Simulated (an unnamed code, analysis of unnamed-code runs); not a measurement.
# The vacancy V_S (site 2) in Li9S3N (Pm-3m) at charge 0

Aim: the structure, spin and electronic states of V_S (site 2) in Li9S3N (Pm-3m) with charge 0. The model is a cell of 78 host atoms with 1 S taken out.

Method: plane-wave PAW DFT, LDA; relaxation and single points of a defect supercell, in the unnamed code.

## 1. Starting point

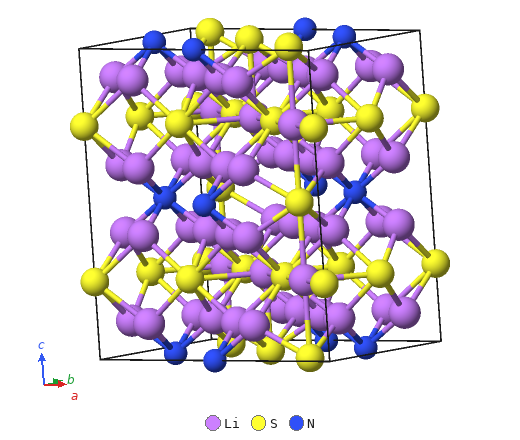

The cell as given, slightly off an axis (lithium purple, sulfur yellow, nitrogen blue). Some periodic images of atoms are drawn too.

The cell holds 77 atoms: 54 Li, 17 S and 6 N. Its edges and angles: a = 12.001 Å, b = 7.590 Å, c = 10.734 Å, α = 90.0°, β = 90.0°, γ = 108.4°. It derives from Li9S3N (space group Pm-3m). Nearest the centre at fractional (0.667, 0.833, 0.500): Li9 at 2.44 Å, Li57 at 2.44 Å, Li54 at 2.44 Å, Li3 at 2.44 Å, Li24 at 2.44 Å, Li51 at 2.44 Å, Li44 at 2.44 Å, Li26 at 2.44 Å.

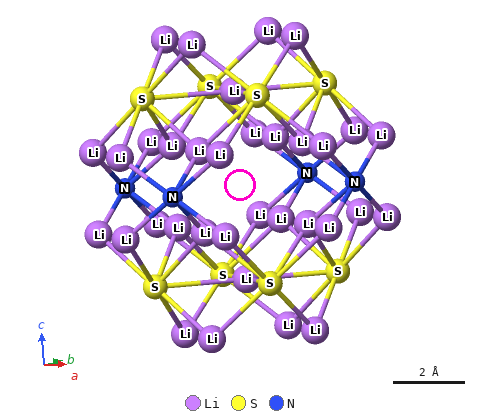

The atoms within 5 Å of the centre. A ring marks the centre wherever it is empty.

As a file:

```xyz
77
Lattice="10.7343 5.3671 0.0000 -5.3671 5.3671 0.0000 0.0000 0.0000 10.7343" Properties=species:S:1:pos:R:3 pbc="T T T"
Li   -1.1651    1.1651    4.2020
Li   -1.1651    6.5323    4.2020
Li    4.2020    6.5323    4.2020
Li    1.1651    1.1651    1.1651
Li    1.1651    6.5323    1.1651
Li    6.5323    6.5323    1.1651
Li   -1.1651    4.2020    4.2020
Li    4.2020    4.2020    4.2020
Li    4.2020    9.5692    4.2020
Li   -4.2020    4.2020    1.1651
Li    1.1651    4.2020    1.1651
Li    6.5323    4.2020    1.1651
Li   -1.1651    1.1651    1.1651
Li   -1.1651    6.5323    1.1651
Li    4.2020    6.5323    1.1651
Li   -1.1651    4.2020    1.1651
Li    4.2020    4.2020    1.1651
Li    4.2020    9.5692    1.1651
Li   -2.6836    2.6836    2.6836
Li    2.6836    2.6836    2.6836
Li    2.6836    8.0507    2.6836
Li   -4.2020    4.2020    4.2020
Li    1.1651    4.2020    4.2020
Li    6.5323    4.2020    4.2020
Li    1.1651    1.1651    4.2020
Li    1.1651    6.5323    4.2020
Li    6.5323    6.5323    4.2020
S    -2.6836    2.6836    0.0000
S     2.6836    2.6836    0.0000
S     2.6836    8.0507    0.0000
S     0.0000    2.6836    2.6836
S     5.3671    2.6836    2.6836
S     5.3671    8.0507    2.6836
S    -2.6836    5.3671    2.6836
S     2.6836    5.3671    2.6836
S     8.0507    5.3671    2.6836
N     0.0000    0.0000    0.0000
N     0.0000    5.3671    0.0000
N     5.3671    5.3671    0.0000
Li   -1.1651    1.1651    9.5692
Li   -1.1651    6.5323    9.5692
Li    4.2020    6.5323    9.5692
Li    1.1651    1.1651    6.5323
Li    1.1651    6.5323    6.5323
Li    6.5323    6.5323    6.5323
Li   -1.1651    4.2020    9.5692
Li    4.2020    4.2020    9.5692
Li    4.2020    9.5692    9.5692
Li   -4.2020    4.2020    6.5323
Li    1.1651    4.2020    6.5323
Li    6.5323    4.2020    6.5323
Li   -1.1651    1.1651    6.5323
Li   -1.1651    6.5323    6.5323
Li    4.2020    6.5323    6.5323
Li   -1.1651    4.2020    6.5323
Li    4.2020    4.2020    6.5323
Li    4.2020    9.5692    6.5323
Li   -2.6836    2.6836    8.0507
Li    2.6836    2.6836    8.0507
Li    2.6836    8.0507    8.0507
Li   -4.2020    4.2020    9.5692
Li    1.1651    4.2020    9.5692
Li    6.5323    4.2020    9.5692
Li    1.1651    1.1651    9.5692
Li    1.1651    6.5323    9.5692
Li    6.5323    6.5323    9.5692
S    -2.6836    2.6836    5.3671
S     2.6836    2.6836    5.3671
S     0.0000    2.6836    8.0507
S     5.3671    2.6836    8.0507
S     5.3671    8.0507    8.0507
S    -2.6836    5.3671    8.0507
S     2.6836    5.3671    8.0507
S     8.0507    5.3671    8.0507
N     0.0000    0.0000    5.3671
N     0.0000    5.3671    5.3671
N     5.3671    5.3671    5.3671
```

Screening for the image-charge correction: ε∞ = 4.54, ε0 = 11.18, from a response run on this crystal (DFPT, PBEsol) at that run's own cell.

The cell's shortest repeat is 7.6 Å.

## 2. Relaxation, LDA

Each atom starts 0.03 Å or so off its site in a random direction: a symmetric start keeps its symmetry, and would miss off-centre moves and Jahn–Teller distortions. Forces are taken at the zone centre alone.

File q0.relax_smeared/input.yaml:

```yaml
crystal:
  lattice:
    - [10.73428144, 5.36714072, 0.0]
    - [-5.36714072, 5.36714072, 0.0]
    - [0.0, 0.0, 5.36714072]
  atoms:
    - { symbol: Li, position: [0.0, 0.21708368, 0.78291632] }
    - { symbol: Li, position: [0.33333333, 0.88375035, 0.78291632] }
    - { symbol: Li, position: [0.66666667, 0.55041701, 0.78291632] }
    - { symbol: Li, position: [0.14472245, 0.07236123, 0.21708368] }
    - { symbol: Li, position: [0.47805579, 0.73902789, 0.21708368] }
    - { symbol: Li, position: [0.81138912, 0.40569456, 0.21708368] }
    - { symbol: Li, position: [0.18861088, 0.59430544, 0.78291632] }
    - { symbol: Li, position: [0.52194421, 0.26097211, 0.78291632] }
    - { symbol: Li, position: [0.85527755, 0.92763877, 0.78291632] }
    - { symbol: Li, position: [0.0, 0.78291632, 0.21708368] }
    - { symbol: Li, position: [0.33333333, 0.44958299, 0.21708368] }
    - { symbol: Li, position: [0.66666667, 0.11624965, 0.21708368] }
    - { symbol: Li, position: [0.0, 0.21708368, 0.21708368] }
    - { symbol: Li, position: [0.33333333, 0.88375035, 0.21708368] }
    - { symbol: Li, position: [0.66666667, 0.55041701, 0.21708368] }
    - { symbol: Li, position: [0.18861088, 0.59430544, 0.21708368] }
    - { symbol: Li, position: [0.52194421, 0.26097211, 0.21708368] }
    - { symbol: Li, position: [0.85527755, 0.92763877, 0.21708368] }
    - { symbol: Li, position: [0.0, 0.5, 0.5] }
    - { symbol: Li, position: [0.33333333, 0.16666667, 0.5] }
    - { symbol: Li, position: [0.66666667, 0.83333333, 0.5] }
    - { symbol: Li, position: [0.0, 0.78291632, 0.78291632] }
    - { symbol: Li, position: [0.33333333, 0.44958299, 0.78291632] }
    - { symbol: Li, position: [0.66666667, 0.11624965, 0.78291632] }
    - { symbol: Li, position: [0.14472245, 0.07236123, 0.78291632] }
    - { symbol: Li, position: [0.47805579, 0.73902789, 0.78291632] }
    - { symbol: Li, position: [0.81138912, 0.40569456, 0.78291632] }
    - { symbol: S, position: [0.0, 0.5, 0.0] }
    - { symbol: S, position: [0.33333333, 0.16666667, 0.0] }
    - { symbol: S, position: [0.66666667, 0.83333333, 0.0] }
    - { symbol: S, position: [0.16666667, 0.33333333, 0.5] }
    - { symbol: S, position: [0.5, 0.0, 0.5] }
    - { symbol: S, position: [0.83333333, 0.66666667, 0.5] }
    - { symbol: S, position: [0.16666667, 0.83333333, 0.5] }
    - { symbol: S, position: [0.5, 0.5, 0.5] }
    - { symbol: S, position: [0.83333333, 0.16666667, 0.5] }
    - { symbol: "N", position: [0.0, 0.0, 0.0] }
    - { symbol: "N", position: [0.33333333, 0.66666667, 0.0] }
    - { symbol: "N", position: [0.66666667, 0.33333333, 0.0] }
  supercell: [1, 1, 2]
  defects: [{ vacancy: 68 }]
basis:
  ecutwfc: 420
  xc_grid: 2
hamiltonian:
  xc: lda
kpoints:
  mp_grid: { grid: [1, 1, 1] }
scf:
  occupations: { method: fermi_dirac, width: 0.01 }
  max_iter: 100
output:
  forces: true
  charged_corrections: { epsilon: 4.54, static_epsilon: 11.18 }
relax:
  f_tol: 0.01
  max_steps: 80
  random_displacement: { amplitude: 0.03, seed: 8 }
checkpoint:
  write: "../q0.relax_smeared.run"
  compress: false
  write_wavefunctions: true
  write_every: 100000
```

The run is started by

```
$ dft run input.yaml --threads 4 --pin off --max-ram 7536MiB --backend cpu --events-out ev --progress --plain --runs-dir out
```

Numbers of over 12 decimals in the logs are rounded to 6 here.

What it wrote:

```text
[... repeated set-up lines and file paths are left out, and long positions are rounded to six places ...]
Engine: dft, x86_64-unknown-linux-gnu
Pseudopotentials: kind: paw
Pseudopotential: Li, paw, valence charge 3, recommended cutoff 420 eV (normal), Li.paw
Pseudopotential: S, paw, valence charge 6, recommended cutoff 420 eV (normal), S.paw
Pseudopotential: N, paw, valence charge 5, recommended cutoff 420 eV (normal), N.paw
Functional definition: SPW92
  exchange = slater_x
  correlation = pw_c
Crystal: 77 atoms, lattice volume = 927.642 Å³
Basis set: ecut = 420 eV, 18037 PW (Γ), exchange–correlation on 162×108×144 points (8 copies of the dense FFT grid, shifted against one another)
Bands: 224, of which v1, the nominal top of the filled ones, is band 147 counted from 1 (146 counted from 0)
Symmetry: 1 space group operations
k-points: 1
Non-local potential: Li, projectors of the file, l = 0: 3, l = 1: 2, l = 2: 1
Non-local potential: S, projectors of the file, l = 0: 2, l = 1: 2, l = 2: 2
Non-local potential: N, projectors of the file, l = 0: 2, l = 1: 2, l = 2: 1
PAW form: soft (Blöchl's): semilocal exchange-correlation on the pseudo side does not see the compensation charge
PAW frozen core: S, regenerated for the run's functional, and the local potential with it (the file was generated under x = pbe(κ = 0.804, μ = 0.219515), c = pbe(β = 0.066725))
PAW frozen core: N, regenerated for the run's functional, and the local potential with it (the file was generated under x = pbe(κ = 0.804, μ = 0.219515), c = pbe(β = 0.066725))
PAW one-centre angular grid: Li, 110 points (default); XC on 64 Gauss nodes
PAW one-centre angular grid: S, 110 points (default); XC on 64 Gauss nodes
PAW one-centre angular grid: N, 110 points (default); XC on 64 Gauss nodes
Initial density: superposition of atomic densities (neutral atoms: chi_scale 0, normalization atom), corrected by the library's trained network
Initial wavefunctions: pseudopotential atomic-orbital guess
Functional: x = slater, c = lda
SCF iter   1: F=—  HF=-27995.319214 eV  |F-HF|=—  |Δ(HF+E_count)|=         —  Δρ=7.64e-3  dr2=3.86e-1  ethr=1.77e-3  ⟨swp⟩=6.0  Hψ=955  notcnv=0  defer=59
preconditioner: auto → Resta (q_TF=auto, 2.253 Å⁻¹)  ε∞=3.6  [insulator: Δε(μ)=1.477 eV  Ē_g=10.329 eV  σ=0.010 eV  W_gap=1.00  n_scr=176 (ndim 8)  ℏωp=16.6 eV  f_vac=0.000  D(μ)=0.00/eV (n_scr^D=0)  ε∞_Penn≈3.6]
SCF iter   2: F=—  HF=-27995.023918 eV  |F-HF|=—  |Δ(HF+E_count)|=   2.95e-1  Δρ=3.57e-3  dr2=8.96e-2  ethr=1.31e-4  ⟨swp⟩=2.0  Hψ=402  notcnv=0  defer=73
SCF iter   3: F=—  HF=-27994.963675 eV  |F-HF|=—  |Δ(HF+E_count)|=   6.02e-2  Δρ=5.96e-4  dr2=4.90e-3  ethr=3.05e-5  ⟨swp⟩=2.0  Hψ=302  notcnv=0  defer=73
SCF iter   4: F=—  HF=-27994.962639 eV  |F-HF|=—  |Δ(HF+E_count)|=   1.04e-3  Δρ=1.24e-4  dr2=1.98e-4  ethr=1.67e-6  ⟨swp⟩=2.0  Hψ=225  notcnv=0  defer=73
SCF iter   5: F=—  HF=-27994.962555 eV  |F-HF|=—  |Δ(HF+E_count)|=   8.40e-5  Δρ=3.03e-5  dr2=1.06e-5  ethr=6.75e-8  ⟨swp⟩=2.0  Hψ=227  notcnv=0  defer=73
SCF iter   6: F=-27994.962552 eV  HF=-27994.962553 eV  |F-HF|=4.44e-7  |Δ(HF+E_count)|=   2.00e-6  Δρ=7.21e-6  dr2=7.05e-7  ethr=8.50e-10  ⟨swp⟩=4.0  Hψ=528  notcnv=0
SCF 1 converged in 6 iterations: F = -27994.962552 eV  dr2 = 7.05e-7
  greatest PAW one-centre occupation: 1.000 electrons in one spin orbital (limit 2), on the Li atom at site 52 (counted from 0), in its partial waves of l = 0
relax step   1: F+E_penalty+E_count = -27994.96255229 eV  Δ(F+E_penalty+E_count) = +0.000e0 eV  max|allowed force component| = 3.234e-1 eV/Å  Δτ_max = 0.0000 Å  (6 SCF iters, dr2 threshold 2.50e-6 eV, accepted)
[... the SCF cycles and remarks between the steps are left out from here to the last step ...]
relax step   2: F+E_penalty+E_count = -27995.16206441 eV  Δ(F+E_penalty+E_count) = -1.995e-1 eV  max|allowed force component| = 1.902e-1 eV/Å  Δτ_max = 0.1253 Å  (6 SCF iters, dr2 threshold 6.53e-6 eV, accepted)
relax step   3: F+E_penalty+E_count = -27995.12930211 eV  Δ(F+E_penalty+E_count) = +3.276e-2 eV  max|allowed force component| = 1.854e-1 eV/Å  Δτ_max = 0.0551 Å  (6 SCF iters, dr2 threshold 2.26e-6 eV, rejected (line search))
relax step   4: F+E_penalty+E_count = -27995.20527459 eV  Δ(F+E_penalty+E_count) = -4.321e-2 eV  max|allowed force component| = 6.486e-2 eV/Å  Δτ_max = 0.0268 Å  (6 SCF iters, accepted)
relax step   5: F+E_penalty+E_count = -27995.21043592 eV  Δ(F+E_penalty+E_count) = -5.161e-3 eV  max|allowed force component| = 1.497e-2 eV/Å  Δτ_max = 0.0264 Å  (6 SCF iters, dr2 threshold 4.89e-7 eV, accepted)
SCF iter   1: F=—  HF=-27995.210762 eV  |F-HF|=—  |Δ(HF+E_count)|=         —  Δρ=2.22e-4  dr2=5.28e-4  ethr=2.43e-6  ⟨swp⟩=5.0  Hψ=619  notcnv=0  defer=71
SCF iter   2: F=—  HF=-27995.210672 eV  |F-HF|=—  |Δ(HF+E_count)|=   8.94e-5  Δρ=1.13e-4  dr2=1.29e-4  ethr=1.79e-7  ⟨swp⟩=1.0  Hψ=258  notcnv=0  defer=71
SCF iter   3: F=—  HF=-27995.210629 eV  |F-HF|=—  |Δ(HF+E_count)|=   4.37e-5  Δρ=1.43e-5  dr2=3.01e-6  ethr=4.39e-8  ⟨swp⟩=2.0  Hψ=293  notcnv=0  defer=71
SCF iter   4: F=—  HF=-27995.210573 eV  |F-HF|=—  |Δ(HF+E_count)|=   5.59e-5  Δρ=3.70e-6  dr2=1.34e-7  ethr=1.03e-9  ⟨swp⟩=2.0  Hψ=293  notcnv=0  defer=71
iter 5 did not close the SCF: its close was put off for the readings that it lacked (scf_convergence_deferred on its scf_iter line)
SCF iter   5: F=-27995.210573 eV  HF=-27995.210573 eV  |F-HF|=7.10e-9  |Δ(HF+E_count)|=   7.14e-9  Δρ=1.02e-6  dr2=1.18e-8  ethr=4.55e-11  ⟨swp⟩=2.0  Hψ=227  notcnv=0  defer=71
SCF iter   6: F=-27995.210573 eV  HF=-27995.210573 eV  |F-HF|=1.16e-10  |Δ(HF+E_count)|=   1.51e-9  Δρ=1.84e-7  dr2=4.34e-10  ethr=4.00e-12  ⟨swp⟩=1.0  Hψ=454  notcnv=0
SCF 6 converged in 6 iterations: F = -27995.210573 eV  dr2 = 4.34e-10
relax step   6: F+E_penalty+E_count = -27995.21057278 eV  Δ(F+E_penalty+E_count) = -1.369e-4 eV  max|allowed force component| = 8.591e-3 eV/Å  Δτ_max = 0.0095 Å  (6 SCF iters, accepted)
NSCF: frozen V_eff on 1 k-points
the band table was solved once a step of the walk had ended and its energy, with any forces and stress, was formed, with the checks that follow a solve (941 applications of the Hamiltonian). They found nothing against the state; [...]
SCF converged after 6 iterations
Free energy (F): -27995.210573 eV
Harris-Foulkes:  -27995.210573 eV  (|F-HF|=1.16e-10)
Internal energy: -27995.210573 eV  (E = F + TS)
E sigma→0 (E₀):  -27995.210573 eV
Fermi energy:    5.413966 eV
--- Per-component energies (eV) ---
  E_band       = -4404.265872
  E_kinetic    = 3875.903758
  E_local      = -9636.498460  (includes V_loc(G=0)·N_el)
  E_nonlocal   = -999.909116
  E_hartree    = 2975.584024
  E_xc         = -2617.033695
  E_vxc        = -2761.054111  (∫ρ·V_xc dr)
  E_paw        = -11379.743365  (= ΣΔE_a)
  E_vpaw       = -833.878103  (= ΣTr[D̂ρ^β])
  E_aug_tail   = 0.001839  (compensation charges beyond the density's cutoff)
  E_ewald      = -10216.600181
  E_core_change = 3.084622  (= ΣΔE_core)
  E_smearing   = -0.000000  (= −TS)
  E_closure    = -0.000000  (closes the sum)
  Σ components = -27995.210573   (vs F -27995.210573, Δ=0.00e0)
--- Forces (eV/Å), atoms counted from 1 ---
  atom   1  Li    -0.00357138    -0.00134460     0.00151525
  atom   2  Li     0.00380463    -0.00142830     0.00295432
  atom   3  Li    -0.00525129     0.00446086    -0.00081728
  [... 5 atoms left out ...]
  atom   9  Li    -0.00057827     0.00313921    -0.00240641
  [... 11 atoms left out ...]
  atom  21  Li     0.00230977     0.00057925    -0.00285964
  [... 2 atoms left out ...]
  atom  24  Li    -0.00660646    -0.00326051    -0.00117184
  [... 1 atom left out ...]
  atom  26  Li    -0.00163947     0.00408666    -0.00138130
  [... 17 atoms left out ...]
  atom  44  Li     0.00060912     0.00088126     0.00219692
  [... 6 atoms left out ...]
  atom  51  Li     0.00675244    -0.00501333     0.00169108
  [... 2 atoms left out ...]
  atom  54  Li     0.00771248     0.00317004     0.00104232
  [... 2 atoms left out ...]
  atom  57  Li    -0.00399723    -0.00022947    -0.00029403
  [... 2 atoms left out ...]
  atom  60  Li    -0.00138228     0.00159112     0.00661640
  [... 17 atoms left out ...]
  max |Σ_I F_I| component: 2.10e-6 eV/Å
--- Band table (eV) ---
  k-point 0: bands = ["-41.1628", "-41.1616", "-41.1590", "-41.1579", [... 216 left out ...] "11.7002", "12.0096", "12.0675", "12.0872"]
--- Relaxed structure (6 steps of the walk, 5 accepted, 0 SCFs on fresh bases) ---
  F+E_penalty+E_count = -27995.21057278 eV   max|allowed force component| = 8.591e-3 eV/Å
  atoms:
    - { symbol: Li, position: [-0.001570, 0.216996, 0.392811] }
    - { symbol: Li, position: [0.334608, 0.885199, 0.392770] }
    - { symbol: Li, position: [0.666610, 0.548300, 0.387492] }
    [... 5 atoms left out ...]
    - { symbol: Li, position: [0.854728, 0.927661, 0.388253] }
    [... 11 atoms left out ...]
    - { symbol: Li, position: [0.666512, 0.833683, 0.237656] }
    [... 2 atoms left out ...]
    - { symbol: Li, position: [0.666723, 0.118806, 0.387684] }
    [... 1 atom left out ...]
    - { symbol: Li, position: [0.478248, 0.739429, 0.388168] }
    [... 17 atoms left out ...]
    - { symbol: Li, position: [0.478217, 0.739516, 0.611817] }
    [... 6 atoms left out ...]
    - { symbol: Li, position: [0.666561, 0.119131, 0.612365] }
    [... 2 atoms left out ...]
    - { symbol: Li, position: [0.666385, 0.548592, 0.612173] }
    [... 2 atoms left out ...]
    - { symbol: Li, position: [0.854968, 0.927882, 0.611940] }
    [... 2 atoms left out ...]
    - { symbol: Li, position: [0.666551, 0.833655, 0.762086] }
    [... 17 atoms left out ...]
```

Wall time 23 s (4 threads of Intel Xeon 6975P-C (Granite Rapids), shared host); peak memory 1 GiB; 75 s of CPU time.

The steps of the relaxation:

| step | energy less that of the first step (eV) | largest force component (eV/Å) |
| --- | --- | --- |
| 1 | 0.0000 | 0.3234 |
| 2 | -0.1995 | 0.1902 |
| 3 | -0.1668 | 0.1854 |
| 4 | -0.2427 | 0.0649 |
| 5 | -0.2479 | 0.0150 |
| 6 | -0.2480 | 0.0086 |

Relaxation step 3 was tried and not accepted.

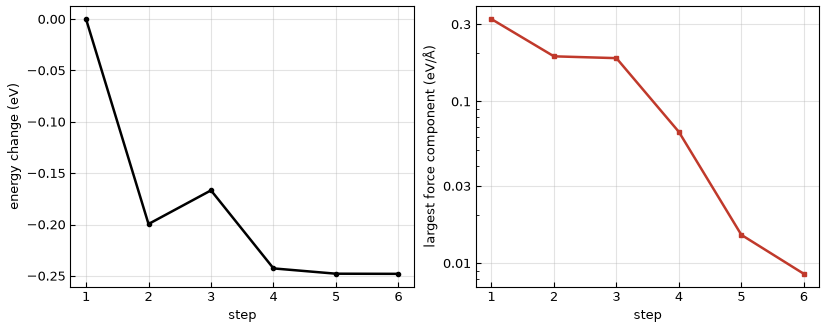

Energy and largest force along the relaxation.

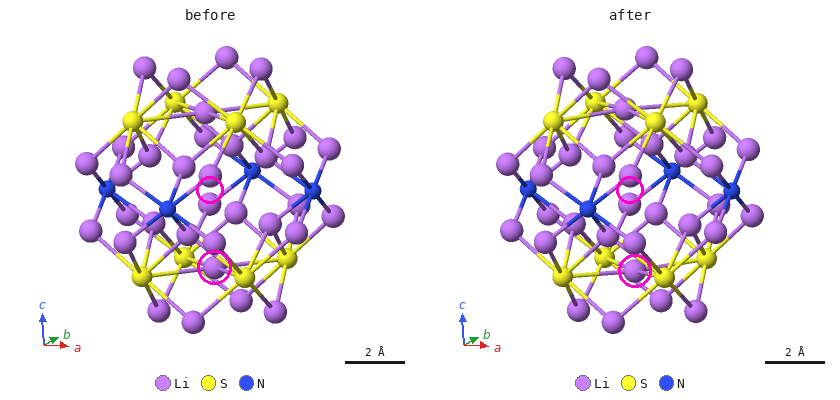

Before and after: the atoms that start within 5 Å of the centre. Li21, which moves most, is ringed if it is among them. A ring with no atom in it marks the empty centre.

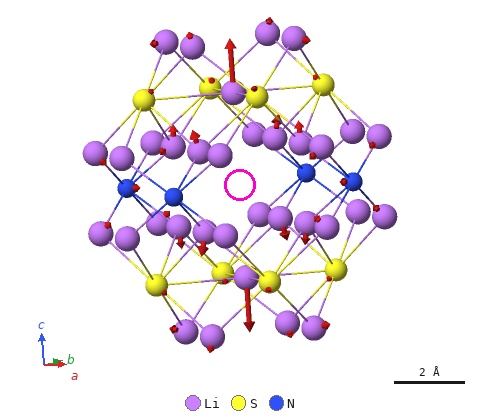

Displacements in the relaxation from the typed sites near the centre, exaggerated, the mean shift taken out; the longest in the cell stands for 0.13 Å. A ring marks the centre wherever it is empty.

The atoms that moved most (Å, from the sites as typed, ahead of the random displacement, the mean shift of all atoms taken out):

| atom | dx | dy | dz | length |
| --- | --- | --- | --- | --- |
| Li21 | -0.001 | 0.000 | -0.132 | 0.132 |
| Li60 | 0.000 | 0.000 | 0.130 | 0.130 |
| Li3 | 0.014 | -0.013 | -0.042 | 0.046 |
| Li51 | -0.014 | 0.013 | 0.042 | 0.046 |
| Li24 | -0.010 | 0.013 | -0.040 | 0.043 |
| Li54 | 0.010 | -0.013 | 0.039 | 0.043 |
| Li57 | -0.002 | -0.002 | 0.037 | 0.037 |
| Li44 | 0.002 | 0.002 | 0.036 | 0.036 |

The largest force component ends at 0.0086 eV/Å, within the tolerance of 0.01 eV/Å. The energy fell by 0.25 eV, counted from the randomly displaced start.

Neighbours of the ideal centre at the end:

| atom | distance (Å) |
| --- | --- |
| Li9 | 2.454 |
| Li57 | 2.458 |
| Li26 | 2.458 |
| Li44 | 2.458 |
| Li54 | 2.473 |
| Li3 | 2.478 |
| Li24 | 2.479 |
| Li51 | 2.482 |

(Part 1 of 2 ends here.)

[Logs are printed without paths, hosts, clocks, repeated set-up lines and the standing remarks that a program may print on its own settings, such as how far it seeks lower states.]

[Hosts, paths, dates, database ids (printed as entryN), source tags and the programs' standing remarks are cut or masked in the printed files.]

[A defect's name tells the site on which it was built; relaxed atoms can leave that site.]

[For some hosts the program warned that the k-mesh of the response run may be too coarse for force constants and the static dielectric constant; such warnings are not shown here.]
